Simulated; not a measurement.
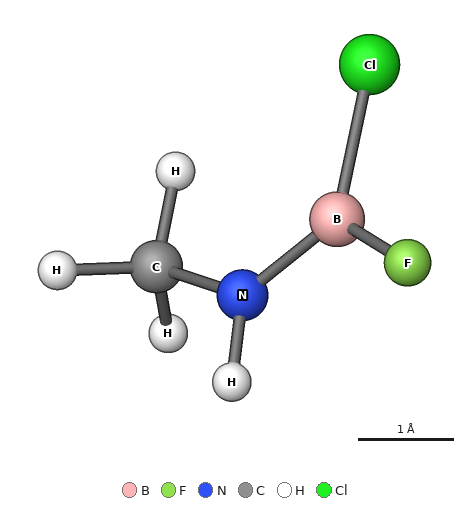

The starting structure (ball-and-stick view, seen at a tilt).

## CH₄BClFN: nudged elastic band

CH₄BClFN, computed with RKS PBE0-D4/def2-SVP.

The input:
```yaml
crystal:
  periodic: [false, false, false]
  atoms:
    - {symbol: B, position_ang: [-0.801814, 0.585311, -0.961653]}
    - {symbol: F, position_ang: [-0.952846, 0.718583, -2.278303]}
    - {symbol: N, position_ang: [0.250465, -0.167365, -0.462916]}
    - {symbol: C, position_ang: [0.590847, -0.435287, 0.913646]}
    - {symbol: H, position_ang: [0.863128, -0.587135, -1.145045]}
    - {symbol: Cl, position_ang: [-1.975489, 1.392438, 0.083766]}
    - {symbol: H, position_ang: [1.589329, -0.060997, 1.156235]}
    - {symbol: H, position_ang: [-0.126026, 0.061455, 1.565249]}
    - {symbol: H, position_ang: [0.562305, -1.507104, 1.128919]}
basis:
  gaussian: {orbitals: def2-SVP}
hamiltonian: {xc: pbe0, dispersion: d4}
neb:
  images: 5
  climbing: true
  max_iterations: 40
  initial_path: idpp
  final_atoms:
    - {symbol: B, position_ang: [-1.306439, 0.942735, -0.059482]}
    - {symbol: F, position_ang: [0.521525, -0.357850, -2.318490]}
    - {symbol: N, position_ang: [-0.339094, 0.242252, 0.279161]}
    - {symbol: C, position_ang: [0.680594, -0.498875, 0.914933]}
    - {symbol: H, position_ang: [0.161852, -0.101806, -1.491035]}
    - {symbol: Cl, position_ang: [-2.602672, 1.881953, -0.590258]}
    - {symbol: H, position_ang: [1.666381, -0.096655, 0.666946]}
    - {symbol: H, position_ang: [0.560162, -0.467192, 2.000692]}
    - {symbol: H, position_ang: [0.657590, -1.544661, 0.597433]}
```

Hardware: 4 threads of Arm Neoverse V1, 23 GiB of memory available, shared host.

Run as:
```bash
dft run in.yaml --threads 4 --pin off --events-out ev --progress --plain --max-ram 9574MiB
```

The program's output:
```
Functional definition: PBE0
  name "PBE0"
  cite "Adamo & Barone, J. Chem. Phys. 110, 6158 (1999) doi:10.1063/1.478522"
  cite "Perdew, Burke & Ernzerhof, Phys. Rev. Lett. 77, 3865 (1996) doi:10.1103/PhysRevLett.77.3865"
  parent pbe
  parameter a = 0.25
  parameter kappa = 0.804
  parameter beta = 0.06672455060314922
  exchange = (1 - a)*pbe_x(kappa = kappa, mu = beta*pi^2/3) + a*exact_x
  correlation = pbe_c(beta = beta)
1022 factors; integrals over basis functions are off by at most 3.3e-4 eV
mean field evaluation 1: about -18488.0081 eV, gradient 5.0e1 eV
mean field evaluation 2: about -18484.2268 eV, gradient 6.4e1 eV
mean field evaluation 4: about -18493.0263 eV, gradient 2.5e0 eV
mean field evaluation 8: about -18493.1005 eV, gradient 1.3e-1 eV
mean field evaluation 16: about -18493.1005 eV, gradient 4.6e-5 eV
mean field -18493.10053597 eV, -679.6089096233 hartree, gradient 4.6e-5 eV, S^2 0.000000; 0 other end points of the search recorded, 0 dependent functions left out
the calculation of the forces begins
reference -18493.10055954 eV, -679.6089104894 hartree; 24, 24 occupied and 70, 70 virtual orbitals, 1022 factors
1023 factors; integrals over basis functions are off by at most 6.7e-4 eV
mean field evaluation 32: about -18490.0176 eV, gradient 1.0e-5 eV
mean field -18490.01760386 eV, -679.4956139579 hartree, gradient 1.0e-5 eV, S^2 0.000000; 0 other end points of the search recorded, 0 dependent functions left out
[... from here on the field's lines of each further geometry are left out, up to the last ...]
WARN: NEB end point (image 0): max|allowed force component| = 4.195e-1 eV/Å (the criterion of neb.relax_end_points is 1.000e-2). That is over neb.f_tol: it is no minimum, so the barrier can be far off. Relax it first
WARN: NEB end point (image 6): max|allowed force component| = 4.198e-1 eV/Å (the criterion of neb.relax_end_points is 1.000e-2). That is over neb.f_tol: it is no minimum, so the barrier can be far off. Relax it first
NEB iter   1: max|band force component| = 5.150e0 eV/Å  barrier→ = 5.7939 eV  barrier← = 2.7001 eV  Δτ_max = 0.2000 Å  (191 SCF iters)
NEB iter   2: max|band force component| = 4.225e0 eV/Å  barrier→ = 4.1148 eV  barrier← = 1.0209 eV  Δτ_max = 0.2000 Å  (150 SCF iters)
NEB iter   3: max|band force component| = 1.204e1 eV/Å  barrier→ = 3.5883 eV  barrier← = 0.4945 eV  Δτ_max = 0.1004 Å  (160 SCF iters)
NEB iter   4: max|band force component| = 1.354e0 eV/Å  barrier→ = 3.3895 eV  barrier← = 0.2957 eV  Δτ_max = 0.1896 Å  (149 SCF iters)
NEB iter   5: max|band force component| = 5.755e-1 eV/Å  barrier→ = 3.2462 eV  barrier← = 0.1524 eV  Δτ_max = 0.0643 Å  (152 SCF iters)
NEB iter   6: max|band force component| = 5.485e-1 eV/Å  barrier→ = 3.2273 eV  barrier← = 0.1334 eV  CI = image 4  Δτ_max = 0.1951 Å  (155 SCF iters)
NEB iter   7: max|band force component| = 1.511e0 eV/Å  barrier→ = 3.4423 eV  barrier← = 0.3485 eV  CI = image 4  Δτ_max = 0.0993 Å  (156 SCF iters)
NEB iter   8: max|band force component| = 6.614e-1 eV/Å  barrier→ = 3.4417 eV  barrier← = 0.3479 eV  CI = image 4  Δτ_max = 0.1071 Å  (151 SCF iters)
NEB iter   9: max|band force component| = 6.603e-1 eV/Å  barrier→ = 3.4548 eV  barrier← = 0.3610 eV  CI = image 4  Δτ_max = 0.0370 Å  (151 SCF iters)
NEB iter  10: max|band force component| = 1.458e-1 eV/Å  barrier→ = 3.4462 eV  barrier← = 0.3523 eV  CI = image 4  Δτ_max = 0.0177 Å  (141 SCF iters)
NEB iter  11: max|band force component| = 1.416e-1 eV/Å  barrier→ = 3.4411 eV  barrier← = 0.3472 eV  CI = image 4  Δτ_max = 0.0438 Å  (135 SCF iters)
NEB iter  12: max|band force component| = 8.920e-2 eV/Å  barrier→ = 3.4409 eV  barrier← = 0.3470 eV  CI = image 4  Δτ_max = 0.0213 Å  (146 SCF iters)
NEB iter  13: max|band force component| = 9.906e-2 eV/Å  barrier→ = 3.4396 eV  barrier← = 0.3457 eV  CI = image 4  Δτ_max = 0.0106 Å  (133 SCF iters)
NEB iter  14: max|band force component| = 1.204e-1 eV/Å  barrier→ = 3.4393 eV  barrier← = 0.3454 eV  CI = image 4  Δτ_max = 0.0053 Å  (130 SCF iters)
the calculation of the forces begins
reference -18490.01477875 eV, -679.4955101369 hartree; 24, 24 occupied and 70, 70 virtual orbitals, 1024 factors
these checks for a lower state are left out or cut short: stability, starts, cluster_reference, orbital_swaps, neighbouring_geometries, increment
1023 factors; integrals over basis functions are off by at most 9.7e-4 eV
mean field -18490.01587905 eV, -679.4955505723 hartree, gradient 2.9e-6 eV, S^2 0.000000; 0 other end points of the search recorded, 0 dependent functions left out
the calculation of the forces begins
reference -18490.01590284 eV, -679.4955514465 hartree; 24, 24 occupied and 70, 70 virtual orbitals, 1023 factors
NEB iter  15: max|band force component| = 1.751e-2 eV/Å  barrier→ = 3.4392 eV  barrier← = 0.3454 eV  CI = image 4  CI's point: of a kind that is not told: the force calls were inconclusive, a negative curvature could not be distinguished from the path's own, the only one lies far off the path, or fixed occupations may fill a level only in part  Δτ_max = 0.0000 Å  (1006 SCF iters)
```

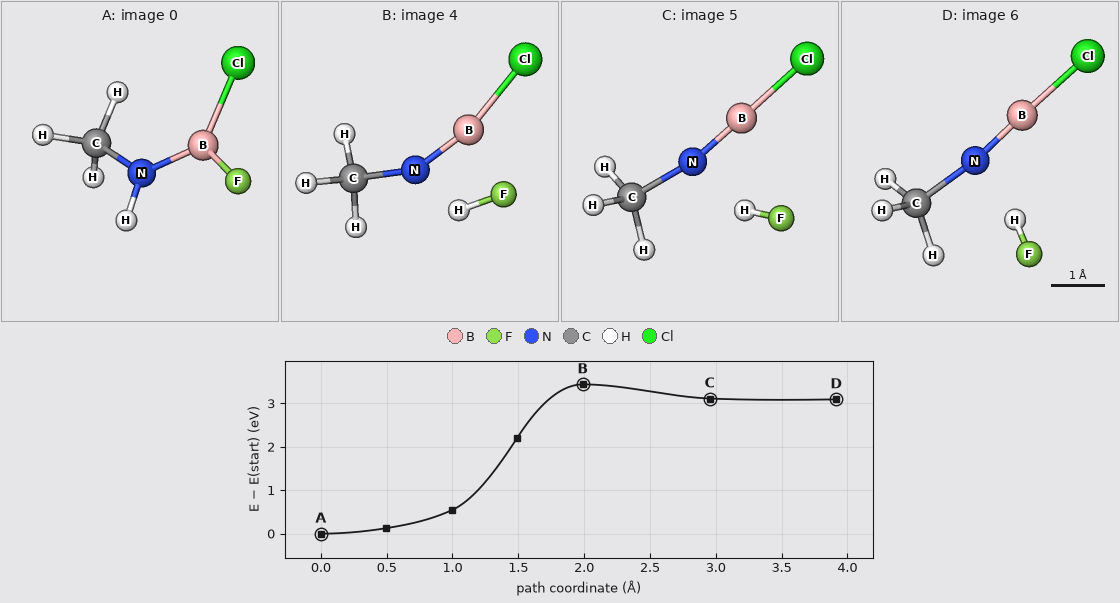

Images of the last band (counted from 0; ball-and-stick, seen at a tilt) above the energy along the path; the line is a cubic interpolation that uses the forces. The highest image is number 4, 3.439 eV above the start and 0.345 eV above the end (the climbing image); the end lies 3.094 eV above the start. The path is 3.92 Å long. The band converged in 15 iterations. The end points carry forces over 0.1 eV/Å, so they aren't fully relaxed minima and the barriers are approximate.

```
Total energy: -18489.80580411 eV, -679.4878304606 hartree
Atom 0 at    -0.915052     0.668127    -0.566749 Å, force     0.008748    -0.007648    -0.004492 eV/Å
Atom 1 at    -0.396293     0.313897    -2.354897 Å, force     0.004415    -0.003142     0.006046 eV/Å
Atom 2 at     0.053092    -0.038413    -0.091273 Å, force    -0.001907     0.003426     0.003412 eV/Å
Atom 3 at     0.696660    -0.516676     1.080162 Å, force    -0.003795     0.001872    -0.001958 eV/Å
Atom 4 at     0.193034    -0.120608    -1.667157 Å, force    -0.004283     0.003511    -0.002733 eV/Å
Atom 5 at    -2.302310     1.672848    -0.623337 Å, force    -0.006212     0.004213     0.001493 eV/Å
Atom 6 at     1.742845    -0.169703     1.125119 Å, force     0.003408     0.001115    -0.000445 eV/Å
Atom 7 at     0.197629    -0.190401     2.008082 Å, force     0.000403     0.000400    -0.001319 eV/Å
Atom 8 at     0.730295    -1.619172     1.089947 Å, force    -0.000778    -0.003747    -0.000003 eV/Å
Dipole moment:     0.147406    -0.108941     0.268083 e Å
```

The last band as extended XYZ (Å, eV, eV/Å):
```
9
Properties=species:S:1:pos:R:3:forces:R:3 image=0 energy=-18493.24499
B    -0.8018    0.5853   -0.9617   -0.0736   0.0561  -0.1749
F    -0.9528    0.7186   -2.2783    0.0026  -0.0023  -0.0067
N     0.2505   -0.1674   -0.4629   -0.0376   0.0195   0.3295
C     0.5908   -0.4353    0.9136   -0.0821   0.0657  -0.4195
H     0.8631   -0.5871   -1.1450    0.1599  -0.1081  -0.2052
Cl   -1.9755    1.3924    0.0838   -0.0509   0.0347   0.0844
H     1.5893   -0.0610    1.1562    0.2747   0.0863   0.1037
H    -0.1260    0.0615    1.5652   -0.2006   0.1387   0.1919
H     0.5623   -1.5071    1.1289    0.0077  -0.2906   0.0967
9
Properties=species:S:1:pos:R:3:forces:R:3 image=1 energy=-18493.11760
B    -0.8550    0.6259   -0.9580    0.0481  -0.0297  -0.0358
F    -0.8529    0.6461   -2.2950   -0.1246   0.0877  -0.0408
N     0.1665   -0.1154   -0.3694    0.0706  -0.0482  -0.1011
C     0.6303   -0.4651    0.9485   -0.0471   0.0321  -0.0287
H     0.7388   -0.5123   -1.1065    0.1806  -0.1281   0.0159
Cl   -2.1373    1.5323   -0.1546    0.1302  -0.0992   0.2522
H     1.6598   -0.1023    1.1141   -0.0588   0.0448   0.0309
H    -0.0025   -0.0479    1.7424   -0.1368   0.1013  -0.1285
H     0.6521   -1.5612    1.0784   -0.0621   0.0393   0.0359
9
Properties=species:S:1:pos:R:3:forces:R:3 image=2 energy=-18492.70269
B    -0.8922    0.6531   -0.9264    0.0317  -0.0170  -0.4316
F    -0.7147    0.5451   -2.2673   -0.5132   0.3688  -0.0315
N     0.0984   -0.0690   -0.2689    0.0400  -0.0241  -0.1991
C     0.6695   -0.4940    0.9877   -0.0828   0.0589  -0.1207
H     0.5650   -0.3908   -1.1191    0.7680  -0.5610   0.7019
Cl   -2.2638    1.6317   -0.4295    0.1346  -0.1035   0.4386
H     1.7117   -0.1428    1.0942   -0.0887   0.0660  -0.0515
H     0.1213   -0.1372    1.8723   -0.1998   0.1481  -0.2593
H     0.7046   -1.5961    1.0569   -0.0898   0.0638  -0.0469
9
Properties=species:S:1:pos:R:3:forces:R:3 image=3 energy=-18491.03003
B    -0.9031    0.6603   -0.7914    0.1536  -0.0822  -2.2912
F    -0.5457    0.4220   -2.2598   -1.5042   1.0718   0.9600
N     0.0855   -0.0603   -0.2069    0.3339  -0.2262  -1.1641
C     0.6938   -0.5128    1.0319   -0.0484   0.0430  -0.4941
H     0.3237   -0.2166   -1.3430    1.3233  -0.9966   3.2901
Cl   -2.3007    1.6650   -0.5796    0.0391  -0.0338   0.4157
H     1.7377   -0.1638    1.1146   -0.0570   0.0411  -0.0998
H     0.1805   -0.1790    1.9561   -0.1844   0.1414  -0.5207
H     0.7283   -1.6150    1.0780   -0.0559   0.0416  -0.0958
9
Properties=species:S:1:pos:R:3:forces:R:3 image=4 energy=-18489.80578
B    -0.9151    0.6681   -0.5667    0.0087  -0.0076  -0.0045
F    -0.3963    0.3139   -2.3549    0.0044  -0.0031   0.0060
N     0.0531   -0.0384   -0.0913   -0.0019   0.0034   0.0034
C     0.6967   -0.5167    1.0802   -0.0038   0.0019  -0.0020
H     0.1930   -0.1206   -1.6672   -0.0043   0.0035  -0.0027
Cl   -2.3023    1.6728   -0.6233   -0.0062   0.0042   0.0015
H     1.7428   -0.1697    1.1251    0.0034   0.0011  -0.0004
H     0.1976   -0.1904    2.0081    0.0004   0.0004  -0.0013
H     0.7303   -1.6192    1.0899   -0.0008  -0.0037   0.0000
9
Properties=species:S:1:pos:R:3:forces:R:3 image=5 energy=-18490.13129
B    -1.1385    0.8311   -0.2138   -0.0388   0.0275   0.0611
F    -0.0220    0.0358   -2.5556    0.0668  -0.0478  -0.0337
N    -0.1958    0.1408    0.2304   -0.0324   0.0236   0.0493
C     0.7199   -0.5333    1.0622   -0.0009   0.0004  -0.0025
H     0.1206   -0.0732   -1.6362   -0.0095   0.0064  -0.0015
Cl   -2.4195    1.7692   -0.7968   -0.0193   0.0142  -0.0330
H     1.7498   -0.1675    0.9160   -0.0007   0.0016  -0.0287
H     0.4615   -0.3840    2.1232    0.0373  -0.0270   0.0188
H     0.7238   -1.6191    0.8705   -0.0026   0.0011  -0.0298
9
Properties=species:S:1:pos:R:3:forces:R:3 image=6 energy=-18490.15115
B    -1.2993    0.9512   -0.0786   -0.2171   0.1581  -0.1617
F     0.5336   -0.3882   -2.3108   -0.0917   0.0659   0.2374
N    -0.3391    0.2478    0.2742    0.4198  -0.3066   0.2304
C     0.6712   -0.4931    0.9249   -0.2929   0.2122  -0.2438
H     0.1705   -0.1201   -1.4887    0.0586  -0.0419  -0.1489
Cl   -2.5854    1.8934   -0.6284   -0.1811   0.1328  -0.0823
H     1.6614   -0.1007    0.6787    0.2835   0.0784  -0.0577
H     0.5442   -0.4481    2.0095   -0.0019  -0.0103   0.3019
H     0.6428   -1.5423    0.6193    0.0228  -0.2887  -0.0753
```

Results in brief:

- outcome: converged
- highest image above the start: 3.439 eV
- highest image above the end: 0.345 eV
- dipole moment (one image of the band): 1.56 D
- wall time: 1.9 min (CPU time 7.2 min)
- peak memory: 0.49 GiB
